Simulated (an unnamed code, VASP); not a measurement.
## CoSi in two plane-wave programs

One calculation is typed for both programs; each brings its own data sets and cutoff. How far apart do they land? The cell comes out of the VASP series on this material, whose earlier steps may have relaxed, scaled or displaced it; both programs get it as it stands.

Main program and level: unnamed code; plane waves, with VASP 6.6.1 beside it; relaxation of cell and atoms at PBEsol with D3(BJ), DFT+U and zone-centre phonons at PBEsol with D3(BJ), DFT+U.

## Step 1: The starting structure

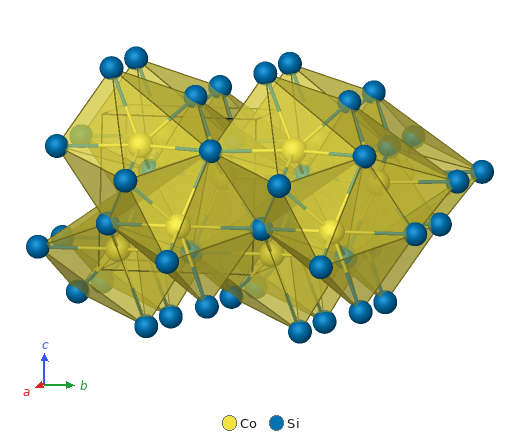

The starting structure, seen slightly off an axis (cobalt yellow, silicon blue). 2×2×1 cells are drawn. Some periodic images of atoms are drawn too.

## Step 2: unnamed code: relaxation of cell and atoms, PBEsol with D3(BJ), DFT+U

The unnamed code runs on its default PAW (the set named soft_2) files.

The relaxed volume is the usual yardstick between codes: its relative difference is about their pressure difference at one cell divided by the bulk modulus.

input.yaml reads:

```yaml
crystal:
  lattice:
    - [4.2850269963, 0.0, 0.0]
    - [0.0, 4.2850269963, 0.0]
    - [0.0, 0.0, 4.2850269963]
  atoms:
    - { symbol: Co, position: [0.853840427, 0.646159573, 0.353840427], spin: 2.0 }
    - { symbol: Co, position: [0.646159573, 0.353840427, 0.853840427], spin: 2.0 }
    - { symbol: Co, position: [0.353840427, 0.853840427, 0.646159573], spin: 2.0 }
    - { symbol: Co, position: [0.146159573, 0.146159573, 0.146159573], spin: 2.0 }
    - { symbol: Si, position: [0.1567342484, 0.3432657516, 0.6567342484] }
    - { symbol: Si, position: [0.3432657516, 0.6567342484, 0.1567342484] }
    - { symbol: Si, position: [0.6567342484, 0.1567342484, 0.3432657516] }
    - { symbol: Si, position: [0.8432657516, 0.8432657516, 0.8432657516] }
hamiltonian:
  xc: pbesol
  pseudopotentials: { kind: paw }
  dispersion: d3bj
  hubbard: { sites: [{ species: Co, l: d, u_eff: 4.0 }] }
magnetization:
  spin_polarized: true
kpoints:
  mp_grid: { grid: [5, 5, 5] }
scf:
  occupations: { method: gaussian, width: 0.05 }
relax:
  f_tol: 0.01
  max_steps: 60
  cell: { stress_tol: 0.05 }
output:
  forces: true
  stress: true
  write_density: true
  write_potential: true
  elf: true
  volumetric_format: npy
```

Command:

```sh
$ dft run input.yaml --threads 4 --pin off --max-ram 9216MiB --backend cpu --events-out ev --progress --plain --runs-dir out
```

Numbers of over 12 decimals in the logs are rounded to 6 here.

Output:

```text
Co: projections on atomic orbitals take those of the free atom [Ne] 3s2 3p6 3d7 4s2, of charge +0.00 (hamiltonian.pseudopotentials.projection_atoms); the dataset's partial waves leave at most 1.4e-6 of an orbital's norm unspanned inside its sphere
Si: projections on atomic orbitals take those of the free atom [Ne] 3s2 3p2, of charge +0.00 (hamiltonian.pseudopotentials.projection_atoms); the dataset's partial waves leave at most 6.1e-8 of an orbital's norm unspanned inside its sphere
Engine: dft, aarch64-unknown-linux-gnu
Pseudopotentials: kind: paw
Pseudopotential: Co, paw, valence charge 17, recommended cutoff 420 eV (normal), Co.paw
Pseudopotential: Si, paw, valence charge 4, recommended cutoff 420 eV (normal), Si.paw
Functional definition: PBEsol
  exchange = pbesol_x
  correlation = pbesol_c
Crystal: 8 atoms, lattice volume = 78.679 Å³
Basis set: ecut = 420 eV, 1551 PW (Γ), exchange–correlation on 60×60×60 points (8 copies of the dense FFT grid, shifted against one another)
Bands: 56, of which v1, the nominal top of the filled ones, is band 42 counted from 1 (41 counted from 0)
Symmetry: 12 space group operations
Space group: P213 (ITA 198), of the structure as read, at distance tolerance 4.3e-5 Å
Magnetic group: BNS 198.9 (UNI 1511), of the structure as read, at distance tolerance 4.3e-5 Å
k-points: 11 of 125 (time reversal used)
Non-local potential: Co, projectors of the file, l = 0: 3, l = 1: 2, l = 2: 3, l = 3: 1
Non-local potential: Si, projectors of the file, l = 0: 2, l = 1: 2, l = 2: 2
PAW form: soft (Blöchl's): semilocal exchange-correlation on the pseudo side does not see the compensation charge
PAW frozen core: Co, regenerated for the run's functional, and the local potential with it (the file was generated under x = pbe(κ = 0.804, μ = 0.219515), c = pbe(β = 0.066725))
PAW frozen core: Si, regenerated for the run's functional, and the local potential with it (the file was generated under x = pbe(κ = 0.804, μ = 0.219515), c = pbe(β = 0.066725))
PAW one-centre angular grid: Co, 590 points (default); XC on 64 Gauss nodes
PAW one-centre angular grid: Si, 110 points (default); XC on 64 Gauss nodes
Initial density: superposition of atomic densities (chi_scale 0.1, normalization cell)
Starting moments: Σ|m| = 8 μB on 4 of 8 sites
Initial wavefunctions: pseudopotential atomic-orbital guess
Functional: x = pbesol(κ = 0.804, μ = 0.123457), c = pbesol(β = 0.046)
SCF iter   1: F=—  HF=-22852.827432 eV  |F-HF|=—  |Δ(HF+E_count)|=         —  Δρ=1.22e-1 (↑6.32e-2 ↓1.22e-1)  dr2=6.20e0  dr2_m=5.63e0  M=2.976 μB ∫|m|=4.714 μB  β_m=0.30  ethr=3.10e-3  ⟨swp⟩=6.7  Hψ=4808  notcnv=0  defer=2
preconditioner: auto → Kerker (q_TF=auto, 2.758 Å⁻¹)  [metal: Δε(μ)=0.048 eV  Ē_g=9.720 eV  σ=0.050 eV  W_gap=0.49  n_scr=26 (ndim 8)  ℏωp=30.2 eV  f_vac=0.000  D(μ)=2.88/eV (n_scr^D=26)]
spin=Collinear: Kerker preconditioning applied to the charge; magnetization (m = ρ↑ − ρ↓) channel mixes plain (no charge-response kernel on spin).
SCF iter   2: F=—  HF=-22853.828956 eV  |F-HF|=—  |Δ(HF+E_count)|=    1.00e0  Δρ=7.24e-2 (↑6.82e-2 ↓7.24e-2)  dr2=2.02e0  dr2_m=3.23e0  M=2.902 μB ∫|m|=4.508 μB  β_m=0.30  ethr=3.10e-3  ⟨swp⟩=2.4  Hψ=1888  notcnv=0  defer=139
preconditioner: auto → Resta (q_TF=auto, 2.758 Å⁻¹)  ε∞=10.9  [insulator: Δε(μ)=0.063 eV  Ē_g=9.605 eV  σ=0.050 eV  W_gap=0.51  n_scr=26 (ndim 8)  ℏωp=30.2 eV  f_vac=0.000  D(μ)=3.58/eV (n_scr^D=26)  ε∞_Penn≈10.9]
spin=Collinear: Resta preconditioning applied to the charge; magnetization (m = ρ↑ − ρ↓) channel mixes plain (no charge-response kernel on spin).
SCF iter   3: F=—  HF=-22854.231062 eV  |F-HF|=—  |Δ(HF+E_count)|=   4.02e-1  Δρ=5.97e-2 (↑5.57e-2 ↓5.97e-2)  dr2=9.69e-1  dr2_m=2.25e0  M=2.656 μB ∫|m|=4.162 μB  β_m=0.30  ethr=2.40e-3  ⟨swp⟩=2.0  Hψ=1234  notcnv=0  defer=139
SCF iter   4: F=—  HF=-22854.350018 eV  |F-HF|=—  |Δ(HF+E_count)|=   1.19e-1  Δρ=4.99e-2 (↑4.99e-2 ↓3.06e-2)  dr2=2.51e-1  dr2_m=1.16e0  M=2.719 μB ∫|m|=4.082 μB  β_m=0.30  ethr=1.15e-3  ⟨swp⟩=2.7  Hψ=1920  notcnv=0  defer=138
SCF iter   5: F=—  HF=-22854.599237 eV  |F-HF|=—  |Δ(HF+E_count)|=   2.49e-1  Δρ=3.90e-2 (↑3.40e-2 ↓3.90e-2)  dr2=2.23e-2  dr2_m=9.59e-1  M=2.500 μB ∫|m|=3.741 μB  β_m=0.30  ethr=2.99e-4  ⟨swp⟩=2.5  Hψ=1960  notcnv=0  defer=145
SCF iter   6: F=—  HF=-22854.764542 eV  |F-HF|=—  |Δ(HF+E_count)|=   1.65e-1  Δρ=3.12e-2 (↑3.12e-2 ↓2.94e-2)  dr2=2.57e-3  dr2_m=6.61e-1  M=2.407 μB ∫|m|=3.548 μB  β_m=0.30  ethr=2.66e-5  ⟨swp⟩=2.0  Hψ=1781  notcnv=0  defer=145
SCF iter   7: F=—  HF=-22854.872460 eV  |F-HF|=—  |Δ(HF+E_count)|=   1.08e-1  Δρ=2.72e-2 (↑2.72e-2 ↓2.34e-2)  dr2=8.65e-3  dr2_m=4.62e-1  M=2.329 μB ∫|m|=3.377 μB  β_m=0.30  ethr=3.07e-6  ⟨swp⟩=2.4  Hψ=2302  notcnv=0  defer=145
SCF iter   8: F=—  HF=-22854.935086 eV  |F-HF|=—  |Δ(HF+E_count)|=   6.26e-2  Δρ=2.20e-2 (↑2.04e-2 ↓2.20e-2)  dr2=1.80e-3  dr2_m=3.25e-1  M=2.275 μB ∫|m|=3.221 μB  β_m=0.30  ethr=3.07e-6  ⟨swp⟩=2.0  Hψ=1606  notcnv=0  defer=145
SCF iter   9: F=—  HF=-22854.976850 eV  |F-HF|=—  |Δ(HF+E_count)|=   4.18e-2  Δρ=1.90e-2 (↑1.65e-2 ↓1.90e-2)  dr2=4.14e-3  dr2_m=2.28e-1  M=2.230 μB ∫|m|=3.094 μB  β_m=0.30  ethr=2.14e-6  ⟨swp⟩=2.0  Hψ=1620  notcnv=0  defer=145
[...]
SCF iter  47: F=—  HF=-22855.146831 eV  |F-HF|=—  |Δ(HF+E_count)|=   2.89e-3  Δρ=6.18e-3 (↑5.28e-3 ↓6.18e-3)  dr2=3.26e-3  dr2_m=2.35e-2  M=2.230 μB ∫|m|=2.835 μB  β_m=0.02  ethr=1.25e-6  ⟨swp⟩=2.0  Hψ=9227  notcnv=0  defer=855
SCF iter  48: F=—  HF=-22855.150483 eV  |F-HF|=—  |Δ(HF+E_count)|=   3.65e-3  Δρ=5.64e-3 (↑4.32e-3 ↓5.64e-3)  dr2=2.64e-3  dr2_m=1.81e-2  M=2.219 μB ∫|m|=2.804 μB  β_m=0.06  ethr=1.25e-6  ⟨swp⟩=2.0  Hψ=8673  notcnv=0  defer=855
SCF iter  49: F=—  HF=-22855.164551 eV  |F-HF|=—  |Δ(HF+E_count)|=   1.41e-2  Δρ=4.96e-3 (↑4.68e-3 ↓4.96e-3)  dr2=8.77e-4  dr2_m=1.70e-2  M=1.978 μB ∫|m|=2.536 μB  β_m=0.08  ethr=1.25e-6  ⟨swp⟩=2.6  Hψ=11663  notcnv=0  defer=855
SCF iter  50: F=—  HF=-22855.193960 eV  |F-HF|=—  |Δ(HF+E_count)|=   2.94e-2  Δρ=1.55e-2 (↑1.24e-2 ↓1.55e-2)  dr2=8.22e-3  dr2_m=1.43e-1  M=1.311 μB ∫|m|=2.017 μB  β_m=0.03  ethr=1.04e-6  ⟨swp⟩=2.6  Hψ=13335  notcnv=0  defer=855  recentre
SCF iter  51: F=—  HF=-22856.245919 eV  |F-HF|=—  |Δ(HF+E_count)|=         —  Δρ=6.65e-2 (↑6.65e-2 ↓6.58e-2)  dr2=2.54e-2  dr2_m=3.21e0  M=0.194 μB ∫|m|=0.784 μB  β_m=0.08  ethr=1.04e-6  ⟨swp⟩=3.0  Hψ=14190  notcnv=0  defer=870
Mixer restart at iter 51: flushing history
SCF iter  52: F=—  HF=-22856.153581 eV  |F-HF|=—  |Δ(HF+E_count)|=         —  Δρ=6.24e-2 (↑6.24e-2 ↓6.24e-2)  dr2=2.23e-2  dr2_m=2.86e0  M=0.169 μB ∫|m|=0.726 μB  β_m=0.08  ethr=1.04e-6  ⟨swp⟩=2.0  Hψ=10875  notcnv=0  defer=870
Mixer restart at iter 52: flushing history
SCF iter  53: F=—  HF=-22856.067124 eV  |F-HF|=—  |Δ(HF+E_count)|=         —  Δρ=5.88e-2 (↑5.83e-2 ↓5.88e-2)  dr2=1.99e-2  dr2_m=2.52e0  M=0.154 μB ∫|m|=0.682 μB  β_m=0.08  ethr=1.04e-6  ⟨swp⟩=2.0  Hψ=9808  notcnv=0  defer=870
Mixer restart at iter 53: flushing history
SCF iter  54: F=—  HF=-22855.983534 eV  |F-HF|=—  |Δ(HF+E_count)|=   8.36e-2  Δρ=5.51e-2 (↑5.42e-2 ↓5.51e-2)  dr2=1.79e-2  dr2_m=2.19e0  M=0.149 μB ∫|m|=0.652 μB  β_m=0.50  ethr=1.04e-6  ⟨swp⟩=2.0  Hψ=9748  notcnv=0  defer=867
SCF iter  55: F=—  HF=-22855.489948 eV  |F-HF|=—  |Δ(HF+E_count)|=   4.94e-1  Δρ=8.13e-3 (↑8.13e-3 ↓6.78e-3)  dr2=2.41e-3  dr2_m=4.00e-2  M=0.018 μB ∫|m|=0.140 μB  β_m=0.49  ethr=1.04e-6  ⟨swp⟩=3.9  Hψ=17483  notcnv=0  defer=982
SCF iter  56: F=—  HF=-22855.484653 eV  |F-HF|=—  |Δ(HF+E_count)|=   5.29e-3  Δρ=1.83e-3 (↑1.17e-3 ↓1.83e-3)  dr2=2.33e-3  dr2_m=1.28e-3  M=0.005 μB ∫|m|=0.051 μB  β_m=0.66  ethr=1.04e-6  ⟨swp⟩=2.0  Hψ=13857  notcnv=0  defer=998
SCF converged after 6 iterations
Magnetization: -0.0000 μB (42.0000 up, 42.0000 down)
Absolute magnetization: 0.0000 μB (∫|ρ↑−ρ↓|, with the PAW one-centre terms)
Spin contamination: 0.0000 ħ² per cell (⟨S²⟩ above its minimum at these occupations)
Per-site moments (μB) at R_I (Å): [(-3.168995479244392e-7, 0.935048), (-3.168995480056657e-7, 0.935048), (-3.1689954806476646e-7, 0.935048), (-3.1689954803682236e-7, 0.935048), (7.014857753155098e-8, 0.935048), (7.014857718410497e-8, 0.935048), (7.01485774776143e-8, 0.935048), (7.01485774940198e-8, 0.935048)]
Free energy (F): -22855.484260 eV
Harris-Foulkes:  -22855.484260 eV  (|F-HF|=3.27e-11)
Internal energy: -22855.483297 eV  (E = F + TS)
E sigma→0 (E₀):  -22855.483778 eV
Entropy (-TS):   -0.000964 eV (-0.120 meV/atom)
Fermi energy:    17.666967 eV
--- Per-component energies (eV) ---
  E_band       = -838.713305
  E_kinetic    = 2033.570065
  E_local      = -13901.723654  (includes V_loc(G=0)·N_el)
  E_nonlocal   = 1950.376140
  E_hartree    = 6077.741807
  E_xc         = -868.499302
  E_vxc        = -1030.458241  (∫ρ·V_xc dr)
  E_hubbard    = 11.645012  (on-site DFT+U / exact-exchange correction)
  E_vhub       = -42.510677  (the Hubbard potential's part of the band-sum identity)
  E_paw        = -7950.797296  (= ΣΔE_a)
  E_vpaw       = -2003.450349  (= ΣTr[D̂ρ^β])
  E_aug_tail   = 0.000460  (compensation charges beyond the density's cutoff)
  E_ewald      = -10204.915145
  E_disp       = -3.761303  (pairwise vdW)
  E_core_change = 0.879920  (= ΣΔE_core)
  E_smearing   = -0.000964  (= −TS)
  E_closure    = -0.000000  (closes the sum)
  Σ components = -22855.484260   (vs F -22855.484260, Δ=0.00e0)
--- Forces (eV/Å), atoms counted from 1 ---
  atom   1  Co     0.00022602    -0.00022602     0.00022602
  atom   2  Co    -0.00022602     0.00022602     0.00022602
  atom   3  Co     0.00022602     0.00022602    -0.00022602
  atom   4  Co    -0.00022602    -0.00022602    -0.00022602
  atom   5  Si    -0.00088260     0.00088260    -0.00088260
  atom   6  Si     0.00088260    -0.00088260    -0.00088260
  atom   7  Si    -0.00088260    -0.00088260     0.00088260
  atom   8  Si     0.00088260     0.00088260     0.00088260
  max |Σ_I F_I| component: 4.25e-17 eV/Å
--- Stress (GPa, compression-positive) ---
        0.048151      -0.000000      -0.000000
       -0.000000       0.048151      -0.000000
       -0.000000      -0.000000       0.048151
  P = ⅓ Tr σ = 0.0482 GPa (0.482 kbar)
--- Band table (eV; the first three rows and the last of 22) ---
  k-point 0 ↑: bands = [... 38 lower, 16.5662, 16.5662, 17.6517, 17.6517, 17.6517, 20.7177, 20.7177, 20.7177, ... 10 higher]
  k-point 1 ↑: bands = [... 38 lower, 16.6068, 16.8408, 17.3365, 17.5231, 18.3857, 19.9142, 19.9508, 20.2372, ... 10 higher]
  k-point 2 ↑: bands = [... 38 lower, 16.7503, 16.8423, 17.1297, 17.2039, 18.7771, 19.1283, 19.5865, 19.6894, ... 10 higher]
  k-point 10 ↓: bands = [... 38 lower, 16.1143, 16.2339, 17.2242, 17.3294, 17.7446, 17.9267, 21.9479, 22.8698, ... 10 higher]
--- Relaxed structure (4 steps of the walk, 4 accepted, 1 SCFs on fresh bases) ---
  F+E_penalty+E_count = -22855.48426013 eV   max|allowed force component| = 8.826e-4 eV/Å   (the final SCF, on the basis selected at the relaxed cell)
  cell:  # Å, volume = 80.8022 Å³
    - [4.323224, 0, 0]
    - [0, 4.323224, 0]
    - [0, 0, 4.323224]
  atoms:
    - { symbol: Co, position: [0.853792, 0.646208, 0.353792] }
    - { symbol: Co, position: [0.646208, 0.353792, 0.853792] }
    - { symbol: Co, position: [0.353792, 0.853792, 0.646208] }
    - { symbol: Co, position: [0.146208, 0.146208, 0.146208] }
    - { symbol: Si, position: [0.156512, 0.343488, 0.656512] }
    - { symbol: Si, position: [0.343488, 0.656512, 0.156512] }
    - { symbol: Si, position: [0.656512, 0.156512, 0.343488] }
    - { symbol: Si, position: [0.843488, 0.843488, 0.843488] }
```

It took 1.7 min on 4 threads of Arm Neoverse V2, shared host; peak memory 0.81 GiB.

[end of part 1 of 3]

[Lines on the potential files, build, host, timing and source positions are cut from VASP's logs without a mark.]

[Logs are printed without paths, hosts, clocks, repeated set-up lines and the standing remarks that a program may print on its own settings, such as how far it seeks lower states.]

[Hosts, paths, dates, database ids (printed as entryN), source tags and the programs' standing remarks are cut or masked in the printed files.]
